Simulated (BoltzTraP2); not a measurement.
# ZnCdSe₂: S against the chemical potential

ZnCdSe₂, trigonal, space group P3m1 (No. 156), a = 4.124 Å and c = 6.831 Å. Bands from the unnamed code with PBEsol, interpolated and summed by BoltzTraP2 with a constant relaxation time.

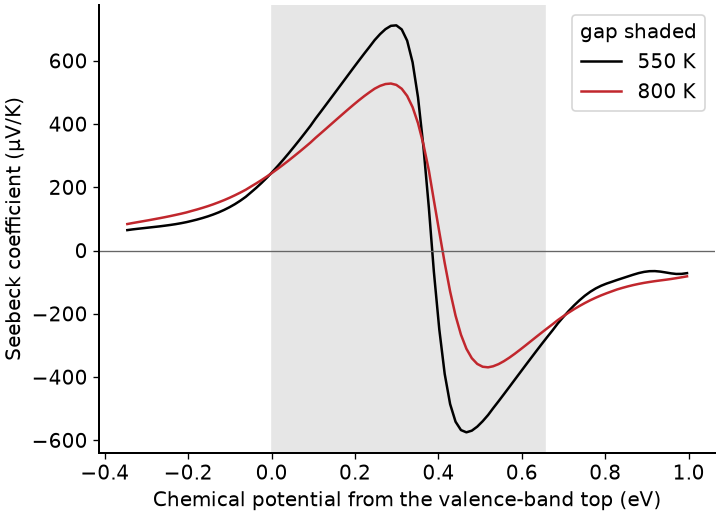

At 550 K S reaches 712 µV/K on the hole side of the gap and −575 µV/K on the electron side. It passes through zero at 0.39 eV, where the parts of holes and electrons cancel. The rule of Goldsmid and Sharp, E_g ≈ 2e|S|T at the largest |S|, gives 0.78 eV; the gap of these bands is 0.66 eV. The rule is rough where one side conducts better than the other, as here. PBEsol tends to make gaps too small, and the peaks with them. The bands have no spin–orbit coupling, which in a crystal with Cd shifts and splits the band edges somewhat. The structure is taken as given: this run doesn't tell whether it is the form that the compound takes at room conditions.

Unless a measurement is named, the values are calculated.

Measured cost of this study's runs, whether or not they are used above (PBEsol, ZnCdSe2, 4 atoms), all on 2 threads of AMD EPYC 7R43 (Zen 3), shared host:

| program | run | k-mesh | cutoff | dense mesh | wall time |
| --- | --- | --- | --- | --- | --- |
| unnamed code | cell relaxation | 12×12×6 | 420 eV | – | 67 s |
| unnamed code | SCF, dense-mesh levels and bands, from a saved state | 12×12×6 | 420 eV | 18×18×8 | 55 s |
| BoltzTraP2 | BoltzTraP2 interpolation and integration | – | – | 18×18×8 | 6.1 s |
